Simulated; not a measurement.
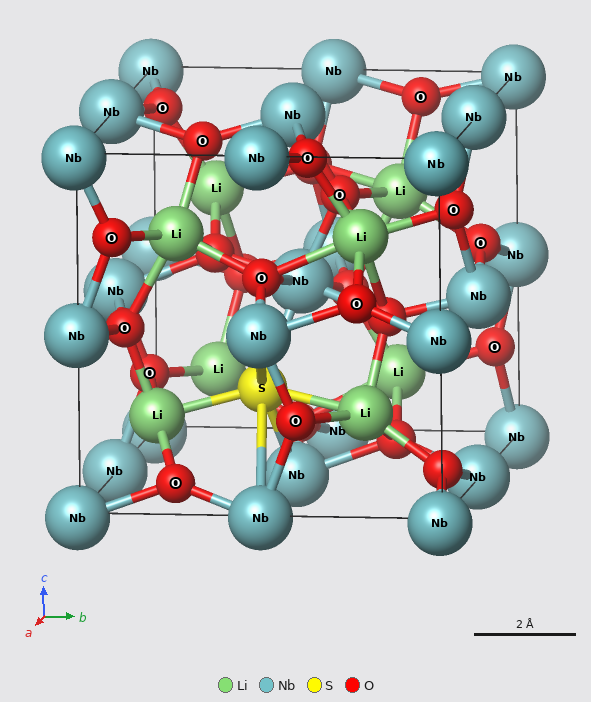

Fig. 1: The structure as given in the input (ball-and-stick view of the cell of the calculation, seen slightly off an axis).

**Run report: Li₈Nb₈SO₂₃, single-point calculation (part 1 of 2)**

System: Li₈Nb₈SO₂₃ (defect cell, 40 atoms in the cell).
Method: DFT PBE, scalar-relativistic, plane waves, PAW, spin-polarised.

The structure derives from an entry of the Crystallography Open Database.

**The input**
```yaml
crystal:
  lattice:
    - [-5.1378, -2.96631, 4.499567]
    - [5.1378, -2.96631, 4.499567]
    - [0.0, 5.93262, 4.499567]
  atoms:
    - { symbol: Li, position: [0.2143213962, 0.2154755211, 0.2128123867] }
    - { symbol: Li, position: [0.7184319412, 0.7293814572, 0.2215434837] }
    - { symbol: Li, position: [0.7150382546, 0.2110806679, 0.7110711996] }
    - { symbol: Li, position: [0.200672631, 0.7196802189, 0.7133295997] }
    - { symbol: Li, position: [0.7452571591, 0.1601999445, 0.2120072999] }
    - { symbol: Li, position: [0.2117462467, 0.7110722525, 0.2130523488] }
    - { symbol: Li, position: [0.2076464713, 0.2138504612, 0.7154636058] }
    - { symbol: Li, position: [0.7165645682, 0.7207319618, 0.7111572711] }
    - { symbol: Nb, position: [0.0011837231, -0.0067684501, -0.0130909991] }
    - { symbol: Nb, position: [0.4895708365, 0.4887940684, -0.0087955322] }
    - { symbol: Nb, position: [0.4923216132, -0.0033182034, 0.495625953] }
    - { symbol: Nb, position: [-0.0156507061, 0.4943836129, 0.496010301] }
    - { symbol: Nb, position: [0.4950710216, -0.0106373342, -0.0063237261] }
    - { symbol: Nb, position: [-0.0108493508, 0.4954508148, -0.0081182682] }
    - { symbol: Nb, position: [-0.0020654286, -0.0053027188, 0.4924201517] }
    - { symbol: Nb, position: [0.4729055872, 0.5029752414, 0.5254592398] }
    - { symbol: S, position: [0.6299582797, 0.4271989303, 0.265300803] }
    - { symbol: O, position: [0.080897932, 0.9524258317, 0.255677022] }
    - { symbol: O, position: [0.0873299225, 0.4544880491, 0.7553629846] }
    - { symbol: O, position: [0.5834465492, 0.9510642235, 0.7578415612] }
    - { symbol: O, position: [0.7570062866, 0.0768426789, 0.4573068301] }
    - { symbol: O, position: [0.2519588187, 0.5887763935, 0.4501494033] }
    - { symbol: O, position: [0.2584429526, 0.080163052, 0.9489140542] }
    - { symbol: O, position: [0.761406587, 0.5863503549, 0.9380679961] }
    - { symbol: O, position: [0.9572445145, 0.2551015698, 0.0756602441] }
    - { symbol: O, position: [0.4506932361, 0.7565310696, 0.084047534] }
    - { symbol: O, position: [0.4424768653, 0.2597914354, 0.592224799] }
    - { symbol: O, position: [0.9510634601, 0.7593599482, 0.581463858] }
    - { symbol: O, position: [0.25837758, 0.4478845015, 0.0802729801] }
    - { symbol: O, position: [0.7610857776, 0.9505756439, 0.0779318513] }
    - { symbol: O, position: [0.7573549677, 0.4555496887, 0.6011486052] }
    - { symbol: O, position: [0.254662552, 0.953604007, 0.5849186807] }
    - { symbol: O, position: [0.4518586436, 0.0780802, 0.2567220809] }
    - { symbol: O, position: [0.961695542, 0.5893989105, 0.255395095] }
    - { symbol: O, position: [0.9514912906, 0.0852190291, 0.755288557] }
    - { symbol: O, position: [0.4463649046, 0.6079639475, 0.7608632247] }
    - { symbol: O, position: [0.0788055819, 0.2603034404, 0.448181945] }
    - { symbol: O, position: [0.5783562436, 0.7617583071, 0.4553474244] }
    - { symbol: O, position: [0.5758647811, 0.2579136091, 0.935701347] }
    - { symbol: O, position: [0.086173786, 0.7567122997, 0.9485167021] }
magnetization:
  spin_polarized: true
basis:
  ecutwfc: 420
  fft_grid_basis: typed
kpoints:
  mp_grid: { grid: [3, 3, 3] }
hamiltonian:
  xc: pbe
  pseudopotentials: { kind: paw }
scf:
  occupations: { method: gaussian, width: 0.05 }
  n_extra_bands: 15
output:
  forces: true
  stress: false
  eigenvalues: true
  bader: false
  write_density: false
  volumetric_format: npy
  populations: true
  band_densities:
    - { e_range: [-1.7, -1.09] }
    - { e_range: [1.09, 1.7] }
    - { e_range: [-1.37, -1.07] }
    - { e_range: [-2.06, -1.65] }
  dos:
    e_range: [-30, 8]
    de: 0.02
    method: { smearing: { sigma: 0.03, scheme: gaussian } }
    projected: { site_lists: { Li: [Li], Nb: [Nb], O: [O], S: [S] } }
checkpoint:
  read: start.run
  write: ck
  compress: false
  write_wavefunctions: false
  write_every: 100000
```

Run on 4 threads of Intel Xeon @ 2.50GHz (Skylake/Cascade Lake), 32 GiB of memory available, shared host.

Command:
```bash
dft run input.yaml --threads 4 --pin off --max-ram 10240MiB --backend cpu --events-out ev --progress --plain --runs-dir out
```

**Output**
```
Warning: checkpoint.read: spin seed differs: saved ff23a5025ee3…, current 742932df1470…; the loaded state replaces the seed-built initial guess (but the starting_ns of a DFT+U solve that opens without the state's occupation matrices), so the run may converge into the producing seed's basin, or, where the symmetry group that follows from this deck's starting moments and starting_ns does not hold the saved magnetisation, lose that magnetisation at its first build. Where atoms have moved since the state was saved, this difference can also decide whether moments are moved with them. A self-consistent run of this deck without the state starts from its starting moments and, under a DFT+U term, its starting_ns
scf.n_extra_bands = 15 over 136 filled bands (N_el = 272.0): the run solves 151 bands
Engine: dft, x86_64-unknown-linux-gnu
Pseudopotentials: kind: paw
Pseudopotential: Li, paw, valence charge 3, recommended cutoff 420 eV (normal), Li.paw
Pseudopotential: Nb, paw, valence charge 13, recommended cutoff 420 eV (normal), Nb.paw
Pseudopotential: S, paw, valence charge 6, recommended cutoff 420 eV (normal), S.paw
Pseudopotential: O, paw, valence charge 6, recommended cutoff 420 eV (normal), O.paw
Functional definition: PBE
  parameter kappa = 0.804
  parameter beta = 0.06672455060314922
  exchange = pbe_x(kappa = kappa, mu = beta*pi^2/3)
  correlation = pbe_c(beta = beta)
Crystal: 40 atoms, lattice volume = 411.449 Å³
Basis set: ecut = 420 eV, 8037 PW (Γ), exchange–correlation on 100×100×100 points (8 copies of the dense FFT grid, shifted against one another)
Bands: 151, of which v1, the nominal top of the filled ones, is band 136 counted from 1 (135 counted from 0)
Symmetry: 1 space group operations
Space group: P1 (ITA 1), of the structure as read, at distance tolerance 7.4e-5 Å
k-points: 14 of 27 (time reversal used)
Non-local potential: Li, projectors of the file, l = 0: 3, l = 1: 2, l = 2: 1
Non-local potential: Nb, projectors of the file, l = 0: 3, l = 1: 2, l = 2: 2, l = 3: 1
Non-local potential: S, projectors of the file, l = 0: 2, l = 1: 2, l = 2: 2
Non-local potential: O, projectors of the file, l = 0: 2, l = 1: 2, l = 2: 1
PAW form: soft (Blöchl's): semilocal exchange-correlation on the pseudo side does not see the compensation charge
PAW one-centre angular grid: Li, 110 points (default); XC on 64 Gauss nodes
PAW one-centre angular grid: Nb, 590 points (default); XC on 64 Gauss nodes
PAW one-centre angular grid: S, 110 points (default); XC on 64 Gauss nodes
PAW one-centre angular grid: O, 110 points (default); XC on 64 Gauss nodes
Initial density: read from a saved state, or passed on in memory by an earlier SCF of this step, an earlier step, the calling program or the single point that the run made first
Stability of the state it starts from, as read at its close in the collinear treatment: not read negative (Ritz values of 1 − χ₀K, real part plus size of imaginary part, from 1.0 to 1.0, by its mixing steps under no symmetry); its run was given moments
Initial wavefunctions: pseudopotential atomic-orbital guess
Functional: x = pbe(κ = 0.804, μ = 0.2195149727645171), c = pbe(β = 0.06672455060314922)
iter 1 solved again at ethr=5.28e-8 eV; its pass at ethr=3.10e-3 eV (dr2=1.44e-4 eV) is discarded
SCF iter   1: F=—  HF=-52049.543200 eV  |F-HF|=—  |Δ(HF+E_count)|=         —  Δρ=1.61e-6 (↑1.59e-6 ↓1.61e-6)  dr2=4.80e-8  dr2_m=2.08e-12  M=0.000 μB ∫|m|=0.000 μB  β_m=0.30  ethr=5.28e-8  ⟨swp⟩=3.9  Hψ=27934  notcnv=0
preconditioner: auto → Resta (q_TF=auto, 2.546 Å⁻¹)  ε∞=7.8  [insulator: Δε(μ)=2.200 eV  Ē_g=9.711 eV  σ=0.050 eV  W_gap=1.00  n_scr=110 (ndim 8)  ℏωp=25.4 eV  f_vac=0.011  D(μ)=0.00/eV (n_scr^D=0)  ε∞_Penn≈7.8]
spin=Collinear: Resta preconditioning applied to the charge; magnetization (m = ρ↑ − ρ↓) channel mixes plain (no charge-response kernel on spin).
SCF iter   2: F=—  HF=-52049.541576 eV  |F-HF|=—  |Δ(HF+E_count)|=   1.62e-3  Δρ=6.75e-7 (↑6.70e-7 ↓6.75e-7)  dr2=9.69e-9  dr2_m=1.29e-12  M=0.000 μB ∫|m|=0.000 μB  β_m=0.38  ethr=1.76e-11  ⟨swp⟩=6.1  Hψ=15782  notcnv=0
SCF iter   3: F=-52049.541576 eV  HF=-52049.541576 eV  |F-HF|=2.78e-9  |Δ(HF+E_count)|=   2.66e-9  Δρ=3.93e-7 (↑3.93e-7 ↓3.91e-7)  dr2=3.45e-9  dr2_m=5.39e-13  M=0.000 μB ∫|m|=0.000 μB  ethr=3.56e-12  ⟨swp⟩=1.2  Hψ=10442  notcnv=0
SCF 1 converged in 3 iterations: F = -52049.541576 eV  dr2 = 3.45e-9
  greatest PAW one-centre occupation: 1.000 electrons in one spin orbital (limit 2), on the Li atom at site 4 (counted from 0), in its partial waves of l = 0
NSCF: frozen V_eff on 14 k-points
SCF converged after 3 iterations
Magnetization: 0.0000 μB (136.0000 up, 136.0000 down)
Absolute magnetization: 0.0000 μB (∫|ρ↑−ρ↓|, with the PAW one-centre terms)
Spin contamination: 0.0000 ħ² per cell (⟨S²⟩ above its minimum at these occupations)
Per-site moments (μB) at R_I (Å): [(-1.4936789008482526e-9, 0.8184098421896973), (-1.4945182478334992e-9, 0.8047679825456163), (-1.875991499115107e-9, 0.8092397434553357), (-1.2720056491097856e-9, 0.7988660493521481), (-7.067952718404674e-10, 0.7790492033838894), (-1.5482307933955129e-9, 0.8152922236888573), (-9.748616117909199e-10, 0.8136092831761751), (-1.1552400569319394e-9, 0.8070451851885707), (-1.5140665825029455e-8, 0.7721912419906065), (-5.1636063969547684e-8, 0.7625954191444372), (-2.619572001438924e-8, 0.7700436660572969), (-2.1042225622582818e-8, 0.7663920650191912), (-2.4404774907012713e-8, 0.7705661543936347), (-2.4486481320544246e-8, 0.7632536108302114), (-1.780184406070697e-8, 0.7737488482402665), (-4.1722734170499464e-8, 0.7586684657000222), (3.321079957511499e-8, 0.8968115020132114), (2.3009439521459875e-8, 0.7737488482402665), (4.0558418629355035e-9, 0.7865634456770345), (1.5167564313856803e-8, 0.7736372481770153), (4.362771332948045e-8, 0.7810749138276332), (6.205544493140672e-8, 0.7586684657000222), (9.389612451937636e-9, 0.7819381438478613), (3.5303063401547244e-8, 0.7632536108302114), (3.767476477067737e-8, 0.7791945478505429), (3.4925815308042016e-8, 0.7705661543936347), (7.109194355794452e-8, 0.7738822426354508), (7.603151241555159e-9, 0.7780089506651025), (6.659621996263273e-8, 0.7625954191444372), (4.525188932769606e-8, 0.7790492033838894), (3.58872850478001e-8, 0.7663920650191912), (5.937990374640411e-9, 0.7824312498182816), (4.1745381737505426e-8, 0.777563774288415), (1.846299249903253e-8, 0.7864830877109877), (6.764436035390045e-9, 0.7721912419906065), (6.979679499542578e-8, 0.7947998284559625), (1.3247282571217584e-8, 0.780226578619636), (2.98984342637667e-8, 0.7700436660572969), (1.0572171364093806e-7, 0.7690684818923001), (7.235833936654596e-9, 0.7726036305676331)]
Free energy (F): -52049.541576 eV
Harris-Foulkes:  -52049.541576 eV  (|F-HF|=2.78e-9)
Internal energy: -52049.541576 eV  (E = F + TS)
E sigma→0 (E₀):  -52049.541576 eV
Fermi energy:    10.338876 eV
--- Per-component energies (eV) ---
  E_band       = -1882.429243
  E_kinetic    = 7512.802159
  E_local      = -16319.337165  (includes V_loc(G=0)·N_el)
  E_nonlocal   = 1785.872480
  E_hartree    = 5504.471607
  E_xc         = -3305.355457
  E_vxc        = -4093.856446  (∫ρ·V_xc dr)
  E_paw        = -28982.086209  (= ΣΔE_a)
  E_vpaw       = -1776.911236  (= ΣTr[D̂ρ^β])
  E_aug_tail   = 0.057063  (compensation charges beyond the density's cutoff)
  E_ewald      = -18245.966055
  E_smearing   = -0.000000  (= −TS)
  E_closure    = 0.000000  (closes the sum)
  Σ components = -52049.541576   (vs F -52049.541576, Δ=0.00e0)
```

The run behind this (40 atoms in its input, 3 SCF iterations) needed 6 min of wall time on 4 threads of Intel Xeon Platinum 8259CL (Skylake/Cascade Lake). The machine was shared, so the time is rough. The program was a development build.
